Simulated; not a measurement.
# MnH₂O₂: spin-wave dispersion

Pyrochroite (MnH₂O₂) in the trigonal space group P3̄m1, with a = 3.250 Å and c = 4.480 Å. Magnons computed with PBEsol with a Hubbard term (U − J = 4.0 eV on Mn, a chosen value on which the result depends), from exchange couplings between the atomic moments.

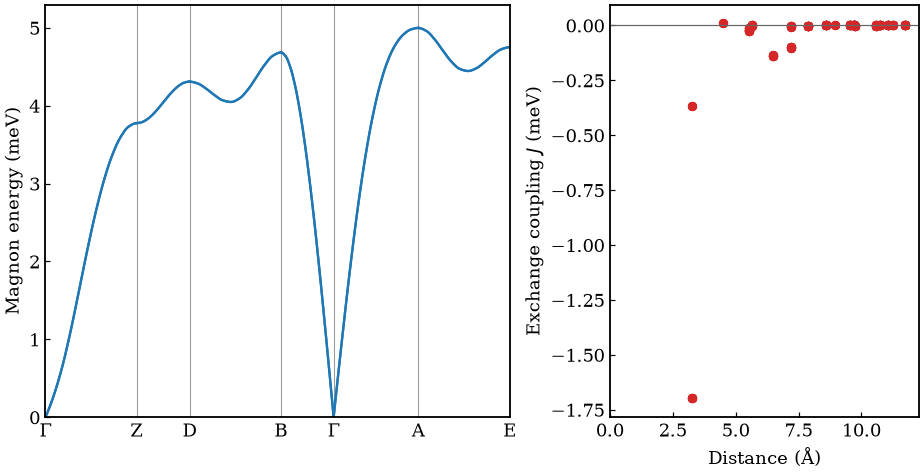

The order computed is antiferromagnetic, with moments of 4.18 μB on Mn. Of the magnetic orders that were compared for this material it has the lowest energy; the real crystal may still order differently. Two branches, one for each magnetic atom of the cell and coinciding, reach up to 5.0 meV, at A. From Γ towards Z the energy starts out roughly in proportion to the wavevector, as it should in an antiferromagnet. The right-hand panel shows the strongest couplings. The largest, −1.7 meV between Mn atoms 3.25 Å apart, favours antiparallel moments. Energies are minus the sum of J e·e′ over all pairs, each counted twice, with unit vectors e. The energy of a magnon is set by couplings divided by the moment that turns. Here that is 5.0 μB an atom, more than the 4.2 μB inside the region counted as the atom: part of the spin density lies outside it. The path runs in the Brillouin zone of the magnetic cell, which is smaller than that of the crystal. Spin–orbit coupling, which would open a small gap at Γ, is left out.

Measured cost: 3.1 min on 8 threads of Arm Neoverse V2, shared host (SCF, exchange couplings and bands, from a saved state, PBEsol+U, spin-polarised, MnH2O2, 10 atoms, k-mesh 8×4×6, cutoff 420 eV). The earlier runs whose files it reads are not counted.
